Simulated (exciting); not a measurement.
**Al: density, localisation and related maps**

```yaml
crystal:
  lattice:
    - [4.04961, 0.00000, 0.00000]
    - [0.00000, 4.04961, 0.00000]
    - [0.00000, 0.00000, 4.04961]
  atoms:
    - { symbol: Al, position: [0.00000, 0.00000, 0.00000] }
    - { symbol: Al, position: [0.50000, 0.50000, 0.00000] }
    - { symbol: Al, position: [0.50000, 0.00000, 0.50000] }
    - { symbol: Al, position: [0.00000, 0.50000, 0.50000] }
```

Space group Fm-3m.

Level of theory: Kohn-Sham DFT of a periodic cell, PBE, all-electron LAPW+lo, shipped species files (exciting sodium).

The calculation treats all electrons.

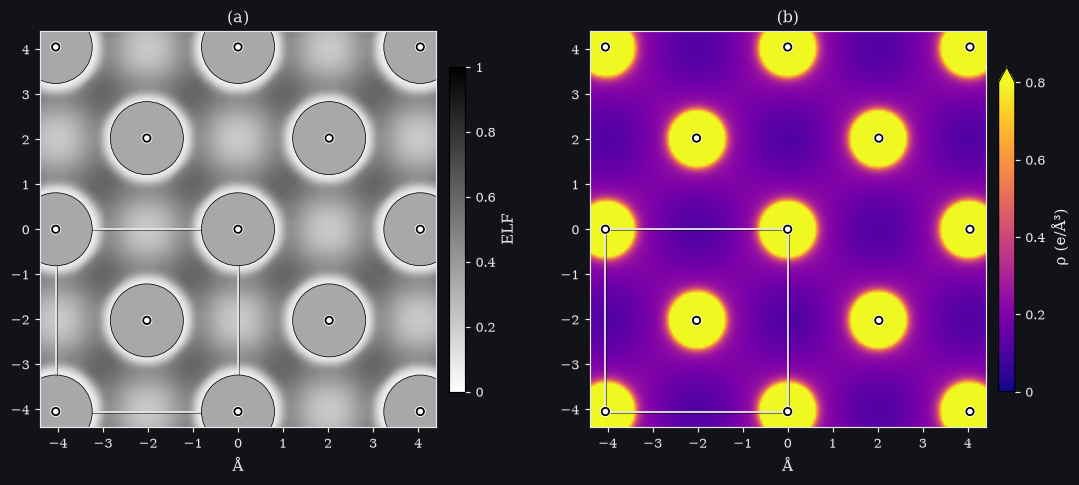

Figure 1. (a) electron localisation function; (b) electron density on the (001) plane of the conventional cell. Circles mark the nuclei in the plane (Al). Grey discs cover the atomic cores in the ELF map.

Read the bonding off the picture.

Atoms in the plane: Al. Al–Al (2.86 Å): ρ is about 0.2 e/Å³ halfway; the ELF reaches about 0.60 near the midpoint. Between the atoms the lowest density in this plane is 0.11 e/Å³.

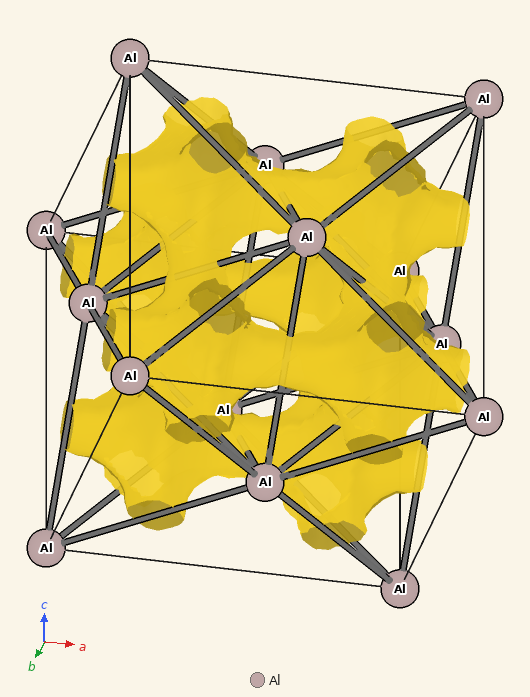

Figure 2. Isosurface of the ELF at 0.55 (yellow), seen at an oblique angle. Only the valence region is drawn (cores and ρ < 0.01 e/Å³ removed). Sticks mark near contacts.

Where are the electrons localised?

The ELF exceeds this value in one network that runs through the whole crystal, counted in one cell of 4 atoms. Regions shared between cells count once. There are no localised bonds or lone pairs at this value.

Run time: the PBE single point behind this needed 18 s of wall time on one thread of Arm Neoverse V1. Launch command: `OMP_NUM_THREADS=1 exciting_smp`. The host was shared with other jobs, which can slow a run.
